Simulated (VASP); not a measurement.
# How strain moves the gap of CdCu2SnS4, part 3 of 4

How do the gap and the pressure of CdCu2SnS4 answer to a change of volume or shape? All runs use LDA. Left out of this account: 1 further run (fields: a reference on another mesh). The start is a computed cell from the Materials Project.

VASP 6.6.1; LDA, no spin polarisation; plane waves and PAW (Cd, Cu, Sn_d, S).

Still holding for the runs below: This run has no spin polarisation, although Cu can carry a moment. Spin-orbit coupling is off here; with elements this heavy it splits and shifts levels by tenths of an eV or more.

So far. Step 4 (Bands, volume times 1.08): There is no gap at this level: valence and conduction bands touch or overlap by little. The pressure is -8.91 GPa.

### Step 5. Bands, sheared, principal strains -1.6, +0.5, +1.2 %

The cell is sheared at fixed volume, which lowers its symmetry.

Input file INCAR:

```
SYSTEM = CdCu2SnS4
PREC = Accurate
ENCUT = 400
EDIFF = 1E-06
NELM = 100
ISMEAR = -1
SIGMA = 0.05
LREAL = .FALSE.
ALGO = Normal
GGA = CA
NBANDS = 56
LASPH = .TRUE.
LORBIT = 11
LWAVE = .FALSE.
LCHARG = .FALSE.
KPAR = 8
```

Input file POSCAR:

```
CdCu2SnS4
1.0
   -2.8201590000      2.7257480000      5.4885970000
    2.8404880000     -2.8419040000      5.5583910000
    2.8095010000      2.8312460000     -5.5479960000
Cd Cu Sn S
1 2 1 4
Direct
    0.0000000000      0.0000000000      0.0000000000
    0.7500000000      0.2500000000      0.5000000000
    0.2500000000      0.7500000000      0.5000000000
    0.5000000000      0.5000000000      0.0000000000
    0.3986060000      0.8818200000      0.0000000000
    0.8818200000      0.3986060000      0.0000000000
    0.6013940000      0.6013940000      0.4832140000
    0.1181800000      0.1181800000      0.5167860000
```

Input file KPOINTS:

```
Automatic mesh
0
Gamma
8 8 8
0 0 0
```

Input file KPOINTS_OPT:

```
Line mode
12
Line-mode
Reciprocal
  0.00000000   0.50000000  -0.50000000 X
  0.00000000   0.00000000   0.00000000 GAMMA

  0.00000000   0.00000000   0.00000000 GAMMA
  0.00000000  -0.50000000   0.00000000 Y

  0.00000000   0.00000000  -0.50000000 L
  0.00000000   0.00000000   0.00000000 GAMMA

  0.00000000   0.00000000   0.00000000 GAMMA
 -0.50000000   0.00000000   0.50000000 Z

 -0.50000000   0.50000000   0.00000000 N
  0.00000000   0.00000000   0.00000000 GAMMA

  0.00000000   0.00000000   0.00000000 GAMMA
 -0.50000000  -0.50000000   0.50000000 M

 -0.50000000   0.00000000   0.00000000 R
  0.00000000   0.00000000   0.00000000 GAMMA
```

PAW data sets: Cd, Cu, Sn_d and S (LDA family, release 64).

The run is started by

```sh
> mpirun -np 8 vasp_std
```

Output:

```text
[... set-up lines as in an earlier step ...]
 entering main loop
       N       E                     dE             d eps       ncg     rms          rms(c)
DAV:   1     0.680839724800E+03    0.68084E+03   -0.25990E+04 30896   0.129E+03
DAV:   2     0.720291112096E+02   -0.60881E+03   -0.56757E+03 29640   0.397E+02
DAV:   3    -0.328128717935E+02   -0.10484E+03   -0.10032E+03 34824   0.152E+02
DAV:   4    -0.397065855779E+02   -0.68937E+01   -0.68263E+01 37152   0.420E+01
DAV:   5    -0.400514703305E+02   -0.34488E+00   -0.34466E+00 43104   0.978E+00    0.175E+01
DAV:   6    -0.398316045971E+02    0.21987E+00   -0.28202E+01 41832   0.774E+01    0.126E+01
DAV:   7    -0.374098103204E+02    0.24218E+01   -0.91888E+00 39984   0.675E+01    0.787E+00
DAV:   8    -0.374946031971E+02   -0.84793E-01   -0.18610E+00 46496   0.148E+01    0.357E+00
DAV:   9    -0.374213093913E+02    0.73294E-01   -0.88294E-01 41400   0.152E+01    0.109E+00
DAV:  10    -0.373981425353E+02    0.23167E-01   -0.93728E-02 40624   0.605E+00    0.180E-01
DAV:  11    -0.373994619352E+02   -0.13194E-02   -0.14098E-02 42344   0.550E-01    0.173E-01
DAV:  12    -0.373994317821E+02    0.30153E-04   -0.44322E-04 45936   0.389E-01    0.102E-01
DAV:  13    -0.373994472610E+02   -0.15479E-04   -0.13312E-04 44920   0.295E-01    0.660E-02
DAV:  14    -0.373994242180E+02    0.23043E-04   -0.74276E-05 40512   0.236E-01    0.310E-02
DAV:  15    -0.373994249100E+02   -0.69194E-06   -0.21644E-05 40880   0.422E-02    0.153E-02
DAV:  16    -0.373994247698E+02    0.14021E-06   -0.32985E-06 29832   0.210E-02
   1 F= -.37399425E+02 E0= -.37398941E+02  d E =-.966849E-03
 Start KPOINTS_OPT (optional k-point list driver)
k-point batch [1-84\84]
       N       E                     dE             ncg
DAV:   1     0.690418149273E+05   -0.18222E+05    10016
DAV:   2     0.185505344824E+05   -0.50491E+05     9512
DAV:   3     0.974636577776E+04   -0.88042E+04    11296
DAV:   4     0.917209416135E+04   -0.57427E+03    11792
DAV:   5     0.914613930594E+04   -0.25955E+02    13656
DAV:   6     0.914526652165E+04   -0.87278E+00    13424
DAV:   7     0.914524857099E+04   -0.17951E-01    14016
DAV:   8     0.914524805464E+04   -0.51635E-03    13328
DAV:   9     0.914524804538E+04   -0.92578E-05     9448
DAV:  10     0.914524804386E+04   -0.15224E-05     7512
DAV:  11     0.914524804313E+04   -0.73143E-06     6760
```

Run time: 5.3 min. Hardware: 8 MPI ranks of AMD EPYC 9R45, shared host; peak memory 17 GiB; 39 min of CPU time.

OUTCAR, selected parts (step 5):

```text
   k-points           NKPTS =    260   k-points in BZ     NKDIM =    260   number of bands    NBANDS=     56

   ENCUT  =  400.0 eV  29.40 Ry    5.42 a.u.  11.00 11.18 11.14*2*pi/ulx,y,z

   NELECT =      72.0000    total number of electrons

 E-fermi :   4.2246

 k-point     1 :       0.0000    0.0000    0.0000
  band No.  band energies     occupation
    ...
     33       2.5811      2.00000
     34       3.9434      1.99280
     35       4.0690      1.91473
     36       4.0846      1.88532
     37       4.1355      1.71172
     38       6.1640      0.00000
     39       7.0190      0.00000
     40       7.5181      0.00000
     41       7.5941      0.00000
     42       7.6870      0.00000
    ...

  Total       -5.9914943     -5.3652428     -5.6947015      0.2174952      1.2962664     -0.2115335
  in kB      -55.3600075    -49.5735903    -52.6177117      2.0096047     11.9771991     -1.9545205
  external PRESSURE =     -52.5171032 kB  Pullay stress =       0.0000000 kB

 POSITION                                       TOTAL-FORCE (eV/Angst)
 -----------------------------------------------------------------------------------
      0.00000      0.00000      0.00000         0.088935     -0.012503      0.016690
     -0.00025      2.74946      2.73205         0.055345     -0.015602     -0.000126
      2.83008     -0.03437      2.76694         0.057147      0.001776      0.008398
      0.01016     -0.05808      5.52349         0.195337     -0.030546      0.033976
      1.38067     -1.41955      7.08929        -0.034634     -0.032712      0.040161
     -1.35464      1.27082      7.05556        -0.175235      0.128351      0.105253
      1.36982      1.29824      3.96272        -0.016282      0.068210     -0.078887
      1.45431      1.44942     -1.56159        -0.170614     -0.106974     -0.125465
 -----------------------------------------------------------------------------------
    total drift:                               -0.000528     -0.000065      0.000096

  FREE ENERGIE OF THE ION-ELECTRON SYSTEM (eV)
  ---------------------------------------------------
  free  energy   TOTEN  =       -37.3994247698 eV

  energy  without entropy=      -37.3984579212  energy(sigma->0) =      -37.39894135

[... 1 part as in an earlier step ...]

[... 14 further parts left out ...]
```

The path and its labels are those of the sheared lattice, so a letter need not mean the same point as in the unstrained cell.

Numbers from this step:

```
SCF cycles              : 16
irreducible k-points    : 260
symmetry operations     : 1
free energy (TOTEN)     : -37.40 eV
energy at zero smearing : -37.40 eV
Fermi energy            : 4.225 eV
pressure                : -5.252 GPa
```

Electronic bands along the path, in eV, zero at the Fermi level; # counts the bands kept:

```csv
point,#24,#25,#26,#27,#28,#29,#30,#31
X,-1.35,-1.17,-0.87,-0.79,1.32,2.60,3.16,3.35
Γ,-1.64,-0.28,-0.16,-0.14,-0.09,1.94,2.79,3.29
Y,-1.34,-1.17,-0.89,-0.84,1.27,2.59,3.05,3.37
jump to L,-1.27,-0.64,-0.54,-0.47,0.44,2.24,2.28,3.79
Γ,-1.64,-0.28,-0.16,-0.14,-0.09,1.94,2.79,3.29
Z,-1.34,-1.17,-0.89,-0.85,1.26,2.58,3.06,3.36
jump to N,-1.26,-0.63,-0.56,-0.48,0.43,2.25,2.28,3.79
Γ,-1.64,-0.28,-0.16,-0.14,-0.09,1.94,2.79,3.29
M,-1.38,-1.36,-0.71,-0.68,1.30,1.82,1.90,2.25
jump to R,-1.32,-1.11,-0.90,-0.84,1.25,2.54,3.22,3.30
Γ,-1.64,-0.28,-0.16,-0.14,-0.09,1.94,2.79,3.29
```

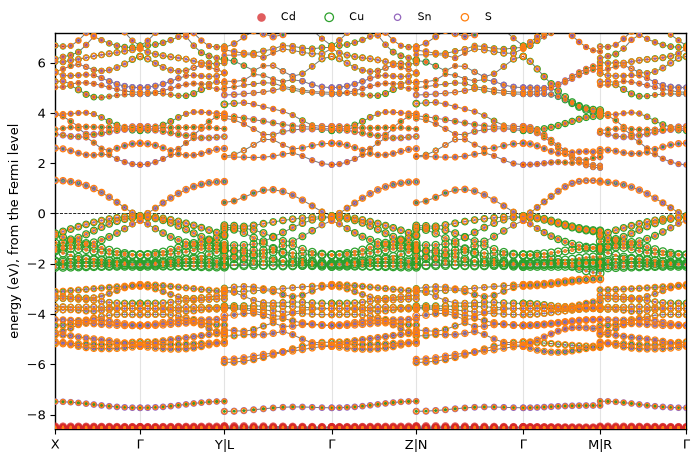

Electronic bands along the path; dots are coloured as in the legend, and their area grows with the weight.

Force by atom:

```
atom  x (eV/Å)  y (eV/Å)  z (eV/Å)   size
 Cd1     0.089    -0.013     0.017  0.091
 Cu2     0.055    -0.016     0.000  0.058
 Cu3     0.057     0.002     0.008  0.058
 Sn4     0.195    -0.031     0.034  0.201
  S5    -0.035    -0.033     0.040  0.062
  S6    -0.175     0.128     0.105  0.241
  S7    -0.016     0.068    -0.079  0.106
  S8    -0.171    -0.107    -0.125  0.237
```

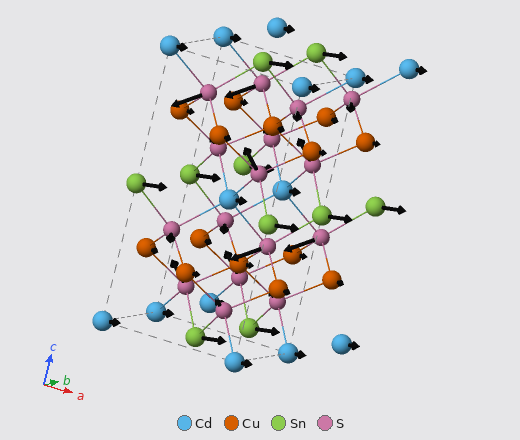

Force as arrows, the longest 0.241 eV/Å. Bonds to atoms that aren't drawn are left out. 1×2×1 conventional cells are drawn. Some periodic images of atoms are drawn too.

At the points sampled the bands stay 0.02 eV apart, which the smearing bridges, so the run fills both edges in part. The path differs from that of the listed cell and a band edge lies off the zone's corner points, so the two gaps may rest on unlike samples. The pressure is -5.25 GPa, and the symmetry operations fall from 8 to 1.

### Step 6. Bands, volume times 0.96

The cell is compressed evenly, with fractional positions held.

INCAR is that of step 5.

Changes to POSCAR since step 5:

```diff
@@ -2,5 +2,5 @@
 1.0
-   -2.8201590000      2.7257480000      5.4885970000
-    2.8404880000     -2.8419040000      5.5583910000
-    2.8095010000      2.8312460000     -5.5479960000
+   -2.7711878054      2.7711878054      5.4191222232
+    2.7711878054     -2.7711878054      5.4191222232
+    2.7711878054      2.7711878054     -5.4191222232
 Cd Cu Sn S
```

KPOINTS is that of step 5.

Input file KPOINTS_OPT:

```
Line mode
12
Line-mode
Reciprocal
  0.00000000   0.00000000   0.00000000 GAMMA
  0.50000000  -0.50000000   0.00000000 X

  0.50000000  -0.50000000   0.00000000 X
  0.50000000  -0.50000000   0.13075070 Y

  0.50000000  -0.50000000   0.13075070 Y
  0.31537535  -0.31537535   0.31537535 S

  0.31537535  -0.31537535   0.31537535 S
  0.00000000   0.00000000   0.00000000 GAMMA

  0.00000000   0.00000000   0.00000000 GAMMA
  0.50000000   0.50000000  -0.50000000 Z

  0.50000000   0.50000000  -0.50000000 Z
  0.68462465   0.31537535  -0.31537535 S1

  0.68462465   0.31537535  -0.31537535 S1
  0.50000000   0.00000000   0.00000000 N

  0.50000000   0.00000000   0.00000000 N
  0.75000000  -0.25000000  -0.25000000 P

  0.75000000  -0.25000000  -0.25000000 P
  0.86924930   0.13075070  -0.50000000 Y1

  0.86924930   0.13075070  -0.50000000 Y1
  0.50000000   0.50000000  -0.50000000 Z

  0.50000000  -0.50000000   0.00000000 X
  0.75000000  -0.25000000  -0.25000000 P
```

The run is started by

```sh
> mpirun -np 8 vasp_std
```

Output:

```text
[... set-up lines as in an earlier step ...]
 entering main loop
       N       E                     dE             d eps       ncg     rms          rms(c)
DAV:   1     0.686678473140E+03    0.68668E+03   -0.26004E+04  7080   0.132E+03
DAV:   2     0.737939275681E+02   -0.61288E+03   -0.57131E+03  6744   0.405E+02
DAV:   3    -0.329931569154E+02   -0.10679E+03   -0.10225E+03  7872   0.153E+02
DAV:   4    -0.399286795576E+02   -0.69355E+01   -0.68747E+01  8432   0.424E+01
DAV:   5    -0.402779863404E+02   -0.34931E+00   -0.34912E+00  9840   0.988E+00    0.181E+01
DAV:   6    -0.397853918479E+02    0.49259E+00   -0.26651E+01  9520   0.771E+01    0.128E+01
DAV:   7    -0.375848275730E+02    0.22006E+01   -0.90353E+00  9120   0.677E+01    0.834E+00
DAV:   8    -0.376651605681E+02   -0.80333E-01   -0.15932E+00 10512   0.122E+01    0.344E+00
DAV:   9    -0.375931297716E+02    0.72031E-01   -0.71411E-01  9384   0.142E+01    0.933E-01
DAV:  10    -0.375769606017E+02    0.16169E-01   -0.72320E-02  9240   0.533E+00    0.175E-01
DAV:  11    -0.375780072178E+02   -0.10466E-02   -0.11088E-02  9984   0.460E-01    0.163E-01
DAV:  12    -0.375779477925E+02    0.59425E-04   -0.54238E-04 10480   0.314E-01    0.818E-02
DAV:  13    -0.375779462009E+02    0.15917E-05   -0.73949E-05 10408   0.107E-01    0.275E-02
DAV:  14    -0.375779473372E+02   -0.11364E-05   -0.92021E-06  9600   0.239E-02    0.182E-02
DAV:  15    -0.375779470425E+02    0.29474E-06   -0.84639E-07  4712   0.191E-02
   1 F= -.37577947E+02 E0= -.37577477E+02  d E =-.939802E-03
 Start KPOINTS_OPT (optional k-point list driver)
k-point batch [1-59\132]
       N       E                     dE             ncg
DAV:   1     0.290205329975E+05   -0.32223E+05     7192
DAV:   2    -0.643768203027E+04   -0.35458E+05     6680
DAV:   3    -0.126625730198E+05   -0.62249E+04     7832
DAV:   4    -0.130646747870E+05   -0.40210E+03     8200
DAV:   5    -0.130831916808E+05   -0.18517E+02     9624
DAV:   6    -0.130837505782E+05   -0.55890E+00     9320
DAV:   7    -0.130837638797E+05   -0.13301E-01     9960
DAV:   8    -0.130837641839E+05   -0.30424E-03     9232
DAV:   9    -0.130837641898E+05   -0.58861E-05     6472
DAV:  10    -0.130837641909E+05   -0.10804E-05     5368
DAV:  11    -0.130837641914E+05   -0.53396E-06     4768
[...]
k-point batch [119-132\132]
       N       E                     dE             ncg
DAV:   1     0.732128876083E+05   -0.15294E+05     1696
DAV:   2     0.646988183693E+05   -0.85141E+04     1600
DAV:   3     0.632202553079E+05   -0.14786E+04     1864
DAV:   4     0.631247620955E+05   -0.95493E+02     1936
DAV:   5     0.631204000809E+05   -0.43620E+01     2344
DAV:   6     0.631202801488E+05   -0.11993E+00     2216
DAV:   7     0.631202772931E+05   -0.28557E-02     2424
DAV:   8     0.631202772334E+05   -0.59778E-04     2224
DAV:   9     0.631202772320E+05   -0.13265E-05     1536
DAV:  10     0.631202772318E+05   -0.23619E-06     1312
```

It took 2.6 min on 8 MPI ranks; peak memory 5.3 GiB; 19 min of CPU time.

Parts of OUTCAR (step 6):

```text
   ENCUT  =  400.0 eV  29.40 Ry    5.42 a.u.  10.91 10.91 10.91*2*pi/ulx,y,z

   NELECT =      72.0000    total number of electrons

 E-fermi :   4.6527

 k-point     1 :       0.0000    0.0000    0.0000
  band No.  band energies     occupation
    ...
     33       2.9047      2.00000
     34       4.5188      1.87134
     35       4.5220      1.86336
     36       4.5220      1.86336
     37       4.5467      1.78554
     38       6.5272      0.00000
     39       7.6651      0.00000
     40       7.9442      0.00000
     41       8.1564      0.00000
     42       8.1564      0.00000
    ...

  Total       -2.8392629     -2.8392629     -2.5184615      0.0000000      0.0000000      0.0000000
  in kB      -27.3272124    -27.3272124    -24.2395770      0.0000000      0.0000000      0.0000000
  external PRESSURE =     -26.2980006 kB  Pullay stress =       0.0000000 kB

 POSITION                                       TOTAL-FORCE (eV/Angst)
 -----------------------------------------------------------------------------------
      0.00000      0.00000      0.00000         0.000000      0.000000      0.000000
      0.00000      2.77119      2.70956         0.000000      0.000000      0.000000
      2.77119      0.00000      2.70956        -0.000000      0.000000      0.000000
      0.00000      0.00000      5.41912        -0.000000      0.000000      0.000000
      1.33908     -1.33908      6.93878         0.119939     -0.119939      0.175825
     -1.33908      1.33908      6.93878        -0.119939      0.119939      0.175825
      1.33908      1.33908      3.89946         0.119939      0.119939     -0.175825
      1.43211      1.43211     -1.51966        -0.119939     -0.119939     -0.175825
 -----------------------------------------------------------------------------------
    total drift:                                0.000000      0.000000     -0.000000

  FREE ENERGIE OF THE ION-ELECTRON SYSTEM (eV)
  ---------------------------------------------------
  free  energy   TOTEN  =       -37.5779470425 eV

  energy  without entropy=      -37.5770072409  energy(sigma->0) =      -37.57747714

[... 3 parts as in an earlier step ...]

[... 13 further parts left out ...]
```

This step gave:

```
SCF cycles              : 15
irreducible k-points    : 59
symmetry operations     : 8
free energy (TOTEN)     : -37.58 eV
energy at zero smearing : -37.58 eV
Fermi energy            : 4.653 eV
pressure                : -2.630 GPa
```

The electronic bands at the labelled points (eV, zero at the Fermi level; # counts the bands kept):

```csv
point,#24,#25,#26,#27,#28,#29,#30,#31
Γ,-1.75,-0.13,-0.13,-0.13,-0.11,1.87,3.01,3.29
X,-1.34,-0.69,-0.60,-0.48,0.57,2.35,2.39,3.88
Y,-1.38,-0.99,-0.69,-0.62,0.88,2.53,2.66,3.56
S,-1.44,-1.39,-0.93,-0.69,1.49,2.16,2.99,3.00
Γ,-1.75,-0.13,-0.13,-0.13,-0.11,1.87,3.01,3.29
Z,-1.45,-1.40,-0.75,-0.75,1.45,1.85,1.85,2.26
S1,-1.44,-1.39,-0.93,-0.69,1.49,2.16,2.99,3.00
N,-1.41,-1.22,-0.93,-0.87,1.46,2.69,3.20,3.46
P,-0.99,-0.99,-0.68,-0.61,0.92,2.00,3.14,3.14
Y1,-1.38,-0.99,-0.69,-0.62,0.88,2.53,2.66,3.56
Z,-1.45,-1.40,-0.75,-0.75,1.45,1.85,1.85,2.26
jump to X,-1.34,-0.69,-0.60,-0.48,0.57,2.35,2.39,3.88
P,-0.99,-0.99,-0.68,-0.61,0.92,2.00,3.14,3.14
```

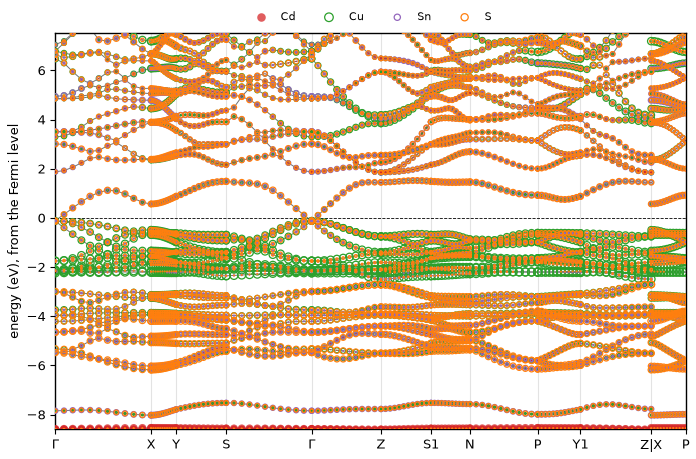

Electronic bands along the path; dots are coloured as in the legend, and their area grows with the weight.

Force by atom:

| atom | x (eV/Å) | y (eV/Å) | z (eV/Å) | size |
| --- | --- | --- | --- | --- |
| Cd1 | 0.000 | 0.000 | 0.000 | 0.000 |
| Cu2 | 0.000 | 0.000 | 0.000 | 0.000 |
| Cu3 | 0.000 | 0.000 | 0.000 | 0.000 |
| Sn4 | 0.000 | 0.000 | 0.000 | 0.000 |
| S5 | 0.120 | -0.120 | 0.176 | 0.244 |
| S6 | -0.120 | 0.120 | 0.176 | 0.244 |
| S7 | 0.120 | 0.120 | -0.176 | 0.244 |
| S8 | -0.120 | -0.120 | -0.176 | 0.244 |

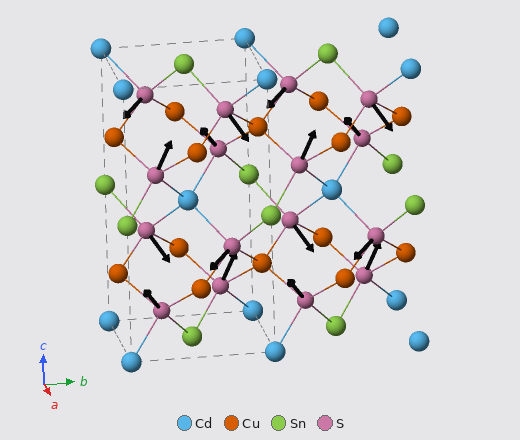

Force as arrows, the longest 0.244 eV/Å. Bonds to atoms that aren't drawn are left out. 1×2×1 conventional cells are drawn. Some periodic images of atoms are drawn too.

At the points sampled the bands stay 0.02 eV apart, which the smearing bridges, so the run fills both edges in part. The pressure is -2.63 GPa.

(Part 3 of 4 ends here.)

[Lines on the potential files, build, host, timing and source positions are cut from VASP's logs without a mark.]

[Logs are printed without paths, hosts, clocks, repeated set-up lines and the standing remarks that a program may print on its own settings, such as how far it seeks lower states.]

[Hosts, paths, dates, database ids (printed as entryN), source tags and the programs' standing remarks are cut or masked in the printed files.]

[A measured line is paired with the nearest computed mode of its activity, which favours agreement.]

[In band tables of VASP the shares of atoms and orbitals are scaled to a sum of 1 inside the atoms' spheres.]
